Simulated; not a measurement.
**Single-point calculation, with input and output: Ta12H3CF**

- system: Ta12H3CF (slab, 17 atoms in the cell)
- method: DFT PBE+D3(BJ), scalar-relativistic, plane waves, PAW, no spin polarisation

The structure derives from an entry of the Crystallography Open Database. It belongs to a series of runs on one base structure; here: the whole at its places in the relaxed adsorbed structure. Figures and captions count atoms from 1; the log counts them from 0 in places.

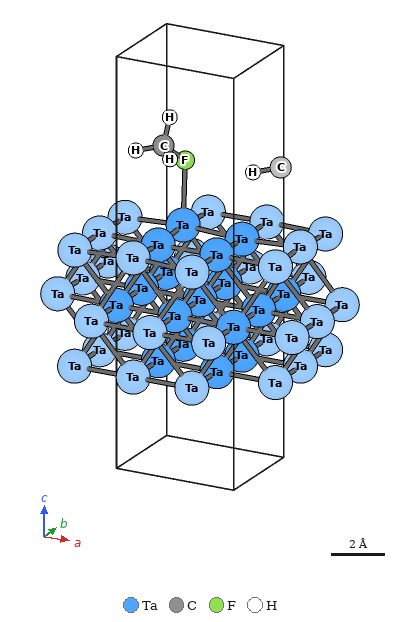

The structure as given in the input (ball-and-stick view of the cell of the calculation, with the vacuum cut short, seen slightly off an axis; neighbours outside the cell are drawn fainter). An atom can appear more than once, as a periodic image.

**Key numbers**

| quantity | value |
| --- | --- |
| outcome | converged |
| electrons treated | 170 |
| free energy | −120290.4134 eV |
| work function, top face | 2.96 eV |
| work function, bottom face | 4.76 eV |
| Fermi energy | 3.229 eV |
| gap on the k-point mesh | none (metallic) |
| work function (upper face) | 2.96 eV |
| largest force (length of the vector) | 0.131 eV/Å |
| hardware | 4 threads of Intel Xeon (Granite Rapids), 32 GiB of memory available, shared host |
| wall time | 10 s (CPU time 40 s) |
| peak memory | 1.9 GiB |

**Notes**

Spin–orbit coupling is left out, which matters for Ta.

**Input file**
```yaml
crystal:
  lattice:
    - [5.6896945747, 0.0, 0.0]
    - [-1.8965648582, 5.3642954889, 0.0]
    - [0.0, 0.0, 24.3986161668]
  atoms:
    - { symbol: Ta, position: [0.25, 0.25, 0.3278874484] }
    - { symbol: Ta, position: [0.25, 0.75, 0.3278874484] }
    - { symbol: Ta, position: [0.75, 0.25, 0.3278874484] }
    - { symbol: Ta, position: [0.75, 0.75, 0.3278874484] }
    - { symbol: Ta, position: [0.4999497642, 0.5003073712, 0.4205465084] }
    - { symbol: Ta, position: [0.4991409228, -0.0002559141, 0.4213219318] }
    - { symbol: Ta, position: [0.0003448493, 0.5009633485, 0.4212742174] }
    - { symbol: Ta, position: [-8.2179e-06, -0.0005283514, 0.4203678285] }
    - { symbol: Ta, position: [0.7527556233, 0.748917844, 0.5127200887] }
    - { symbol: Ta, position: [0.7480754568, 0.2527323375, 0.513559757] }
    - { symbol: Ta, position: [0.2479094156, 0.7514262617, 0.517590227] }
    - { symbol: Ta, position: [0.2509027733, 0.2469480359, 0.5122735621] }
    - { symbol: C, position: [1.1764994876, 0.5260696067, 0.6533276854] }
    - { symbol: F, position: [1.2666426126, 0.7484516671, 0.6215536194] }
    - { symbol: H, position: [0.9786969588, 0.4364471603, 0.6432946102] }
    - { symbol: H, position: [1.2840543182, 0.4056011751, 0.6415209087] }
    - { symbol: H, position: [1.2055522173, 0.5832748183, 0.6964245936] }
basis:
  ecutwfc: 420
kpoints:
  mp_grid: { grid: [4, 4, 1] }
hamiltonian:
  xc: pbe
  dispersion: d3bj
scf:
  occupations: { method: gaussian, width: 0.1 }
output:
  forces: true
  eigenvalues: true
  write_density: true
  volumetric_format: npy
efield:
  axis: 3
  dipole_correction: true
  ramp_width: 0.04
```

Run as:
```bash
dft run input.yaml --threads 4 --pin off --max-ram 10240MiB --backend cpu --events-out ev --progress --plain --runs-dir out
```

**The program's output**
```
Engine: dft, x86_64-unknown-linux-gnu
Pseudopotentials: kind: paw
Pseudopotential: Ta, paw, valence charge 13, recommended cutoff 420 eV (normal), Ta.paw
Pseudopotential: C, paw, valence charge 4, recommended cutoff 420 eV (normal), C.paw
Pseudopotential: F, paw, valence charge 7, recommended cutoff 420 eV (normal), F.paw
Pseudopotential: H, paw, valence charge 1, recommended cutoff 420 eV (normal), H.paw
Functional definition: PBE
  parameter kappa = 0.804
  parameter beta = 0.06672455060314922
  exchange = pbe_x(kappa = kappa, mu = beta*pi^2/3)
  correlation = pbe_c(beta = beta)
Crystal: 17 atoms, lattice volume = 744.675 Å³
Basis set: ecut = 420 eV, 14541 PW (Γ), exchange–correlation on 80×80×360 points (8 copies of the dense FFT grid, shifted against one another)
Bands: 102, of which v1, the nominal top of the filled ones, is band 85 counted from 1 (84 counted from 0)
Symmetry: 1 space group operations
Space group: P1 (ITA 1), of the structure as read, at distance tolerance 9.1e-5 Å
k-points: 10 of 16 (time reversal used)
Non-local potential: Ta, projectors of the file, l = 0: 3, l = 1: 2, l = 2: 2, l = 3: 1
Non-local potential: C, projectors of the file, l = 0: 2, l = 1: 2, l = 2: 1
Non-local potential: F, projectors of the file, l = 0: 2, l = 1: 2, l = 2: 1
Non-local potential: H, projectors of the file, l = 0: 2, l = 1: 1
PAW form: soft (Blöchl's): semilocal exchange-correlation on the pseudo side does not see the compensation charge
PAW one-centre angular grid: Ta, 590 points (default); XC on 64 Gauss nodes
PAW one-centre angular grid: C, 110 points (default); XC on 64 Gauss nodes
PAW one-centre angular grid: F, 110 points (default); XC on 64 Gauss nodes
PAW one-centre angular grid: H, 110 points (default); XC on 64 Gauss nodes
Initial density: superposition of atomic densities (neutral atoms: chi_scale 0, normalization atom), corrected by the library's trained network
Initial wavefunctions: pseudopotential atomic-orbital guess
Functional: x = pbe(κ = 0.804, μ = 0.2195149727645171), c = pbe(β = 0.06672455060314922)
SCF iter   1: F=—  HF=-120290.468881 eV  |F-HF|=—  |Δ(HF+E_count)|=         —  Δρ=4.42e-3  dr2=1.23e0  ethr=1.77e-3  p=0.171 e·Å  D=4.15e-2 V/Å  ΔV_dip=-1.01 eV  dr2_dipole=2.21e-1  V_vac-E_F(+/−)=3.82/4.83 eV  ⟨swp⟩=9.8  Hψ=4720  notcnv=0
efield: sawtooth ramp at fractional position 0.9922 (placed from the atoms, in the widest stretch of the axis that holds none; the zero of the levels goes with the place), width 0.0400; the density the first Hamiltonian is built on has a dipole p = 0.171 e·Å; the dipole correction subtracts the counter field D = 4.15e-2 V/Å, which shifts the + side's vacuum level by -1.01 eV against the − side's; the planar-averaged density in the ramp window peaks in size at 4.3e-5 e/Å³
preconditioner: auto → LDOS  [metal: Δε(μ)=0.033 eV  Ē_g=4.678 eV  σ=0.100 eV  W_gap=0.18  n_scr=108 (ndim 8)  ℏωp=11.5 eV  f_vac=0.581  D(μ)=16.15/eV (n_scr^D=94)  β→1.0]
SCF iter   2: F=—  HF=-120290.429053 eV  |F-HF|=—  |Δ(HF+E_count)|=   3.98e-2  Δρ=3.30e-3  dr2=7.10e-2  ethr=7.23e-4  p=0.329 e·Å  D=8.00e-2 V/Å  ΔV_dip=-1.95 eV  dr2_dipole=4.20e-5  V_vac-E_F(+/−)=2.78/4.73 eV  ⟨swp⟩=2.5  Hψ=1649  notcnv=0  defer=47
SCF iter   3: F=—  HF=-120290.420714 eV  |F-HF|=—  |Δ(HF+E_count)|=   8.34e-3  Δρ=2.39e-3  dr2=3.37e-2  ethr=4.18e-5  p=0.290 e·Å  D=7.05e-2 V/Å  ΔV_dip=-1.72 eV  dr2_dipole=1.15e-3  V_vac-E_F(+/−)=3.04/4.76 eV  ⟨swp⟩=3.0  Hψ=1475  notcnv=0  defer=47
SCF iter   4: F=—  HF=-120290.413588 eV  |F-HF|=—  |Δ(HF+E_count)|=   7.13e-3  Δρ=3.94e-4  dr2=2.63e-3  ethr=1.98e-5  p=0.299 e·Å  D=7.26e-2 V/Å  ΔV_dip=-1.77 eV  dr2_dipole=3.78e-4  V_vac-E_F(+/−)=2.99/4.76 eV  ⟨swp⟩=2.0  Hψ=1462  notcnv=0  defer=37
SCF iter   5: F=—  HF=-120290.413360 eV  |F-HF|=—  |Δ(HF+E_count)|=   2.28e-4  Δρ=1.46e-4  dr2=1.38e-4  ethr=1.54e-6  p=0.304 e·Å  D=7.38e-2 V/Å  ΔV_dip=-1.80 eV  dr2_dipole=7.82e-6  V_vac-E_F(+/−)=2.96/4.76 eV  ⟨swp⟩=2.0  Hψ=1370  notcnv=0  defer=37
SCF iter   6: F=—  HF=-120290.413372 eV  |F-HF|=—  |Δ(HF+E_count)|=   1.18e-5  Δρ=3.94e-5  dr2=1.07e-5  ethr=8.10e-8  p=0.303 e·Å  D=7.37e-2 V/Å  ΔV_dip=-1.80 eV  dr2_dipole=4.95e-7  V_vac-E_F(+/−)=2.96/4.76 eV  ⟨swp⟩=3.0  Hψ=1437  notcnv=0  defer=37
SCF iter   7: F=—  HF=-120290.413364 eV  |F-HF|=—  |Δ(HF+E_count)|=   8.63e-6  Δρ=1.10e-5  dr2=8.83e-7  ethr=6.29e-9  p=0.304 e·Å  D=7.38e-2 V/Å  ΔV_dip=-1.80 eV  dr2_dipole=9.87e-12  V_vac-E_F(+/−)=2.96/4.76 eV  ⟨swp⟩=2.9  Hψ=1745  notcnv=0  defer=37
SCF iter   8: F=-120290.413365 eV  HF=-120290.413365 eV  |F-HF|=1.16e-7  |Δ(HF+E_count)|=   1.23e-6  Δρ=2.69e-6  dr2=7.98e-8  ethr=5.88e-11  p=0.304 e·Å  D=7.38e-2 V/Å  ΔV_dip=-1.80 eV  dr2_dipole=1.09e-8  V_vac-E_F(+/−)=2.96/4.76 eV  ⟨swp⟩=20.1  Hψ=5432  notcnv=0
SCF 1 converged in 8 iterations: F = -120290.413365 eV  dr2 = 7.98e-8
  greatest PAW one-centre occupation: 1.000 electrons in one spin orbital (limit 2), on the Ta atom at site 9 (counted from 0), in its partial waves of l = 0
```

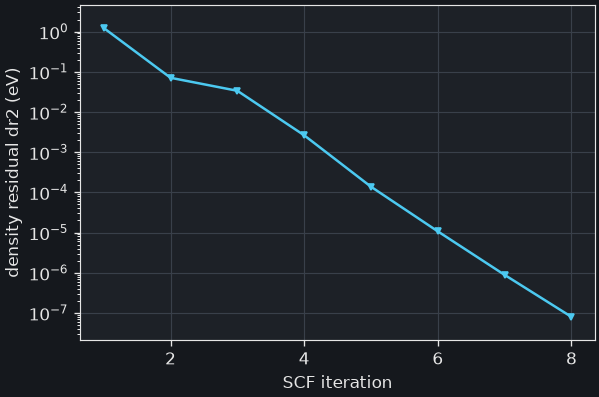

Convergence of the self-consistent field: density residual dr2 against the SCF iteration. The residual falls at every step.

```
SCF converged after 8 iterations
Free energy (F): -120290.413365 eV
Harris-Foulkes:  -120290.413365 eV  (|F-HF|=1.16e-7)
Internal energy: -120290.329704 eV  (E = F + TS)
E sigma→0 (E₀):  -120290.371535 eV
Entropy (-TS):   -0.083660 eV (-4.921 meV/atom)
Fermi energy:    3.228689 eV
Dipole field:    D = 0.073853 V/Å  (p = 0.303928 e·Å, saw-weighted, corrected)
Work function:   Φ+ = 2.9572 eV   Φ− = 4.7591 eV
Levels:          The Fermi level and band energies are counted from a zero that moves with the ramp; work functions are not
--- Per-component energies (eV) ---
  E_band       = -3783.567682
  E_kinetic    = 4715.327654
  E_local      = -167031.978701  (includes V_loc(G=0)·N_el)
  E_nonlocal   = 288.186183
  E_hartree    = 81140.273116
  E_xc         = -2764.693650
  E_vxc        = -2629.565883  (∫ρ·V_xc dr)
  E_paw        = -101060.178599  (= ΣΔE_a)
  E_vpaw       = -1428.575657  (= ΣTr[D̂ρ^β])
  E_aug_tail   = -0.000309  (compensation charges beyond the density's cutoff)
  E_efield     = 0.011223  (sawtooth field / dipole correction)
  E_vefield    = 22.465954  (∫n·V_field dr)
  E_ewald      = 64428.163056
  E_disp       = -5.439676  (pairwise vdW)
  E_smearing   = -0.083660  (= −TS)
  E_closure    = -0.000000  (closes the sum)
  Σ components = -120290.413365   (vs F -120290.413365, Δ=0.00e0)
--- Forces (eV/Å), atoms counted from 1 ---
  atom   1  Ta    -0.01515432     0.01949972     0.03528946
  atom   2  Ta     0.01811337    -0.01875197     0.04810943
  atom   3  Ta     0.01431280    -0.00583787    -0.13029142
  atom   4  Ta    -0.02703351     0.01094751     0.04287628
  atom   5  Ta    -0.01030425     0.01147219    -0.01377500
  atom   6  Ta     0.03099808    -0.00186900    -0.00924365
  atom   7  Ta     0.01111867    -0.03983228    -0.00307189
  atom   8  Ta    -0.01578394     0.02489815     0.01301073
  atom   9  Ta     0.00076384     0.00847729     0.00531527
  atom  10  Ta     0.00087246    -0.00454349     0.00221927
  atom  11  Ta    -0.00682859     0.00098275     0.00486621
  atom  12  Ta    -0.00485463    -0.00296122     0.00580006
  atom  13  C      0.00124628     0.00614081    -0.01039887
  atom  14  F      0.00029677    -0.01536917     0.00888326
  atom  15  H      0.02049088     0.00698876     0.00914665
  atom  16  H     -0.01815436     0.01075817     0.00920664
  atom  17  H     -0.00009337    -0.01097087    -0.01797020
  max |Σ_I F_I| component: 2.95e-5 eV/Å
--- Band table (eV; the first three rows and the last of 10) ---
  k-point 0: bands = ["-64.3112", "-64.2289", "-64.1704", "-64.1601", "-64.1542", "-64.1244", "-64.1184", "-64.0825", "-63.8838", "-63.8454", "-63.8062", "-63.7704", "-31.2843", "-31.2652", "-31.2617", "-31.2274", "-31.1909", "-31.1671", "-31.1664", "-31.1500", "-31.1467", "-30.9522", "-30.8886", "-30.8853", "-30.8697", "-30.8031", "-30.7793", "-30.7574", "-30.7024", "-30.5529", "-30.5229", "-30.4536", "-30.4338", "-30.4174", "-30.3845", "-30.3520", "-30.2856", "-30.2619", "-30.1995", "-30.1483", "-30.1449", "-30.1414", "-30.1235", "-30.0988", "-29.9680", "-29.9652", "-29.9550", "-29.9150", "-23.5607", "-10.8596", "-5.8179", "-5.3632", "-5.1286", "-4.1653", "-2.4741", "-2.2111", "-1.9238", "-1.4572", "-0.9398", "-0.9227", "-0.7905", "-0.7700", "-0.7630", "-0.4866", "-0.3113", "0.1180", "0.1209", "0.1268", "1.4950", "1.6294", "1.6322", "1.6364", "1.6600", "1.6807", "1.7230", "1.7354", "2.0942", "2.4154", "2.7710", "2.8574", "2.9749", "3.1282", "3.4370", "3.7246", "3.7605", "3.7657", "4.3189", "4.3452", "4.4326", "4.4451", "4.8538", "4.8788", "5.1006", "5.6404", "5.7437", "5.8584", "5.9859", "6.0822", "6.4814", "6.5471", "6.6264", "6.7011"]
  k-point 1: bands = ["-64.3089", "-64.2195", "-64.1753", "-64.1548", "-64.1526", "-64.1285", "-64.1246", "-64.0863", "-63.8764", "-63.8472", "-63.8050", "-63.7772", "-31.2373", "-31.1985", "-31.1863", "-31.1686", "-31.1450", "-31.1245", "-31.1115", "-31.0993", "-31.0243", "-30.9545", "-30.9185", "-30.9012", "-30.8392", "-30.7964", "-30.7880", "-30.7596", "-30.7231", "-30.5743", "-30.5070", "-30.4876", "-30.4855", "-30.4769", "-30.3905", "-30.3677", "-30.3473", "-30.2760", "-30.2114", "-30.1992", "-30.1796", "-30.1666", "-30.1232", "-30.1094", "-30.0628", "-30.0554", "-29.9612", "-29.9461", "-23.5606", "-10.8638", "-5.7991", "-5.3670", "-5.1353", "-3.6732", "-2.2131", "-1.9798", "-1.9067", "-1.2625", "-0.9446", "-0.7103", "-0.5261", "-0.4332", "-0.3633", "-0.0974", "-0.0815", "0.1883", "0.5798", "0.7089", "1.5048", "1.5787", "1.6968", "1.7551", "1.7769", "1.8473", "1.8672", "1.9955", "2.1082", "2.4448", "2.5359", "2.6351", "2.6875", "2.8421", "3.1065", "3.2481", "3.2952", "3.6731", "3.7600", "3.7744", "3.8585", "3.9407", "4.1204", "4.5487", "4.8669", "4.9574", "5.1323", "5.7220", "5.8060", "5.9532", "6.1935", "6.3156", "6.3695", "6.4757"]
  k-point 2: bands = ["-64.3064", "-64.1994", "-64.1938", "-64.1467", "-64.1411", "-64.1380", "-64.1350", "-64.0903", "-63.8612", "-63.8582", "-63.7971", "-63.7895", "-31.1650", "-31.1386", "-31.1250", "-31.1146", "-31.0859", "-31.0771", "-31.0369", "-31.0143", "-30.9863", "-30.9470", "-30.8663", "-30.8460", "-30.7948", "-30.7616", "-30.7392", "-30.7207", "-30.6919", "-30.6752", "-30.6503", "-30.6395", "-30.5833", "-30.5595", "-30.3679", "-30.3450", "-30.3073", "-30.2884", "-30.2670", "-30.2462", "-30.2274", "-30.2165", "-30.1817", "-30.1738", "-30.1193", "-30.1090", "-29.9595", "-29.9565", "-23.5605", "-10.8680", "-5.7804", "-5.3729", "-5.1418", "-2.4762", "-2.4442", "-2.1436", "-1.8897", "-1.0464", "-1.0099", "0.0540", "0.0717", "0.0825", "0.1074", "0.2084", "0.2209", "0.7831", "0.8210", "1.4117", "1.4471", "1.4619", "1.4869", "1.6363", "1.7549", "1.7930", "1.7974", "2.2228", "2.2544", "2.5213", "2.5270", "2.5548", "2.5615", "2.7268", "2.7374", "2.8101", "2.8224", "2.9759", "3.0044", "3.3360", "3.4499", "3.5667", "3.6713", "4.5869", "4.6543", "4.9471", "4.9771", "5.0301", "5.0936", "5.1392", "5.2815", "6.1979", "6.2350", "6.3373"]
  k-point 9: bands = ["-64.3023", "-64.1834", "-64.1689", "-64.1661", "-64.1543", "-64.1421", "-64.1206", "-64.1134", "-63.8494", "-63.8439", "-63.8118", "-63.8010", "-31.1106", "-31.0617", "-31.0308", "-31.0109", "-31.0105", "-30.9969", "-30.8784", "-30.8168", "-30.8110", "-30.8034", "-30.7830", "-30.7626", "-30.7589", "-30.7040", "-30.6923", "-30.6886", "-30.6794", "-30.6666", "-30.6605", "-30.6413", "-30.6351", "-30.6300", "-30.5822", "-30.5494", "-30.4298", "-30.4227", "-30.4006", "-30.3907", "-30.2814", "-30.2227", "-30.2094", "-30.1878", "-30.1747", "-30.1639", "-30.1548", "-30.1205", "-23.5604", "-10.8637", "-5.7777", "-5.3674", "-5.1669", "-2.2062", "-1.9396", "-1.9092", "-1.8372", "-0.3962", "-0.3746", "-0.3631", "-0.3114", "0.2742", "0.3234", "0.6392", "0.6670", "1.5043", "1.5665", "1.5858", "1.6185", "1.6559", "1.7325", "1.7963", "1.8410", "1.9723", "2.0354", "2.2439", "2.3807", "2.3924", "2.4913", "2.9545", "2.9562", "3.0477", "3.0540", "3.1323", "3.2007", "3.2259", "3.2831", "3.3790", "3.4173", "3.6497", "3.8971", "4.0854", "4.2108", "4.2937", "4.3245", "4.9960", "5.0119", "5.0647", "5.2416", "5.3323", "5.3950", "5.5032"]
```

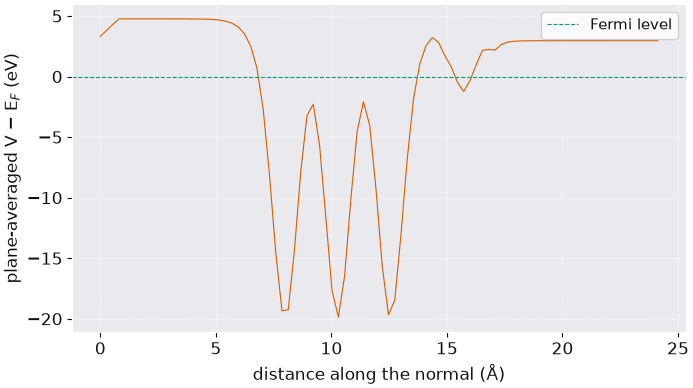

Plane average of the electrostatic potential energy of an electron across the cell, from the Fermi level. The vacuum level lies 2.96 eV above the Fermi level on the upper side and 4.76 eV on the lower.

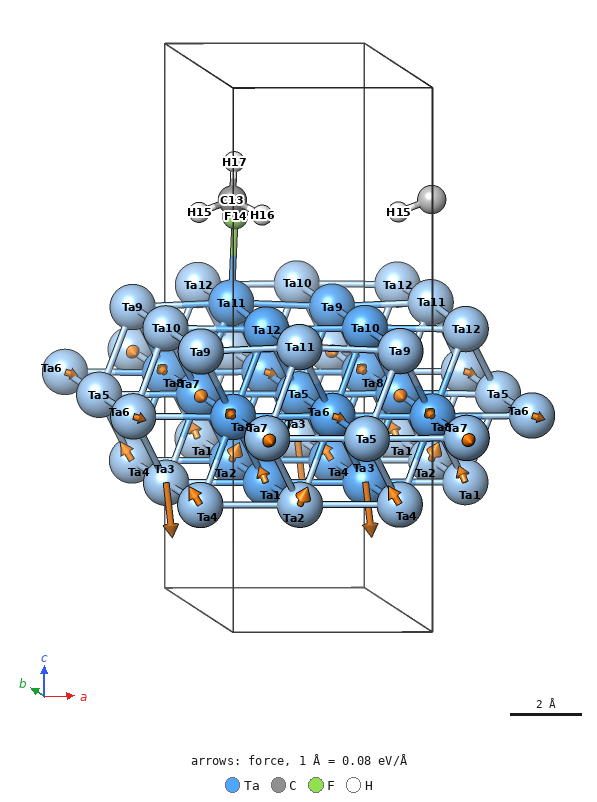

Forces on the atoms as orange arrows (ball-and-stick view of the cell of the calculation, with the vacuum cut short, seen slightly off an axis; neighbours outside the cell are drawn fainter; atoms are numbered from 1 in the order of the input); the smallest are left out. The largest act on Ta3 (0.13 eV/Å); Ta2, Ta4 (0.05 eV/Å); Ta1, Ta7 (0.04 eV/Å). The geometry is not a stationary point of this energy.

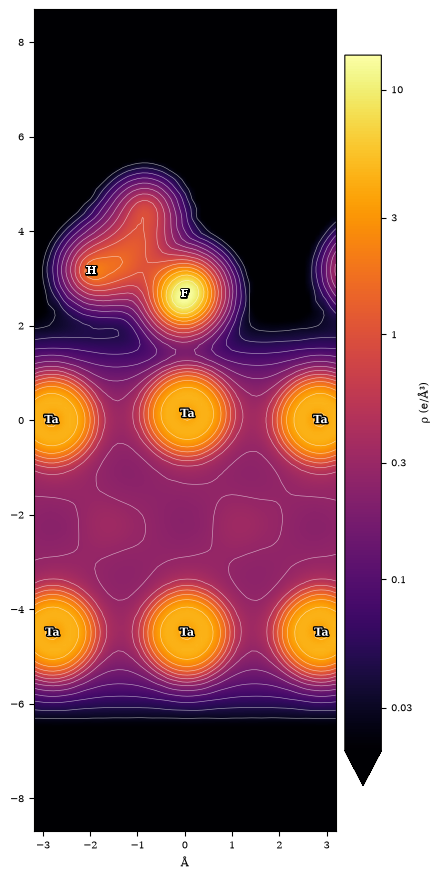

Valence charge density (pseudo) on the (100) plane of the calculation cell, a cut from vacuum to vacuum. The section cuts through Ta, F and H sites. Ta–F (2.54 Å): the density is about 0.19 e/Å³ at the midpoint. Ta–Ta (2.82 Å): ρ at the midpoint is about 0.34 e/Å³. Ta–Ta (2.84 Å): ρ is about 0.33 e/Å³ halfway. The density dies away to nearly zero in the vacuum. The fields are those of the smooth PAW valence density.
